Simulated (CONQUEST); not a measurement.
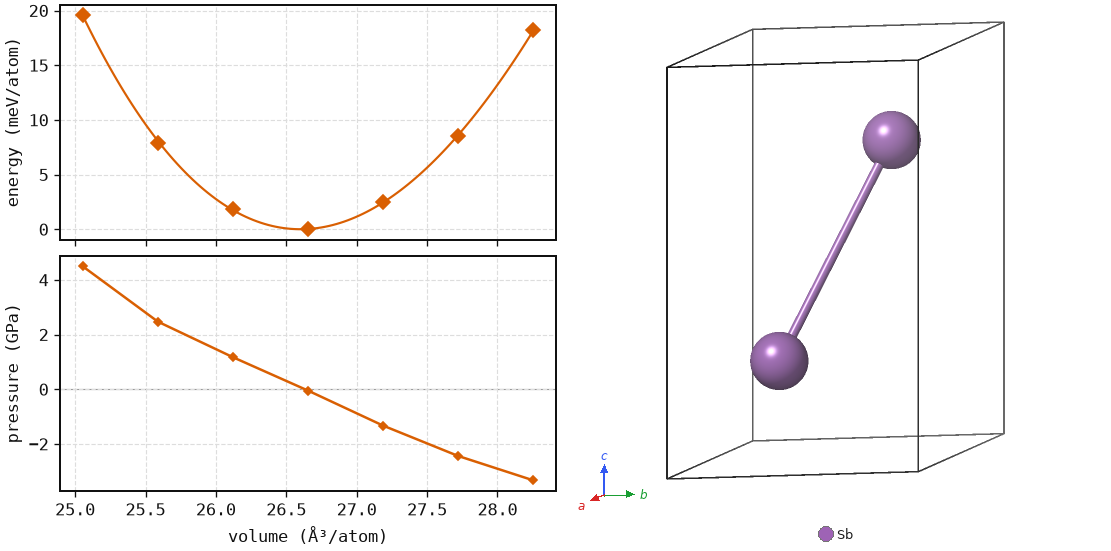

Figure. Energy and pressure against volume for Sb, space group P6_3/mmc (No. 194). The conventional cell is drawn beside the plot.

A third-order Birch–Murnaghan fit gives V0 = 26.60 Å³/atom, B0 = 62.8 GPa and B′ = 4.2. The energy is 19.56 meV/atom at volume 25.05 Å³/atom and 18.19 meV/atom at 28.25 Å³/atom; the lowest computed point is at volume 26.65 Å³/atom (0.02 meV/atom), and no other minimum shows. The pressure falls from 4.49 GPa at volume 25.05 Å³/atom to −3.33 GPa at 28.25 Å³/atom, and changes sign near 26.63 Å³/atom.

Computed with CONQUEST 1.3: DFT in numerical atomic orbitals with pseudopotentials, no spin polarisation; energies at scaled volumes of the given cell, shape and fractions fixed, counted from the fit's minimum, third-order Birch-Murnaghan fit. Level: PBEsol.

k mesh 8×5×5; occupations Fermi–Dirac; smearing width 0.05 eV; potentials PseudoDojo NC PBEsol; program settings basis DZP, grid points 32,60,60.

Cell as given: a = 3.355 Å, b = 5.470 Å, c = 5.810 Å, α = 90.00°, β = 90.00°, γ = 90.00°; 4 atoms.

Caveats: shape and atomic fractions are frozen while scaling, which makes layered, chain and framework solids too stiff.

Timing: the PBEsol equation of state behind this took 9.5 min on one thread of Intel Xeon Platinum 8259CL (Skylake/Cascade Lake). The host was shared with other jobs.
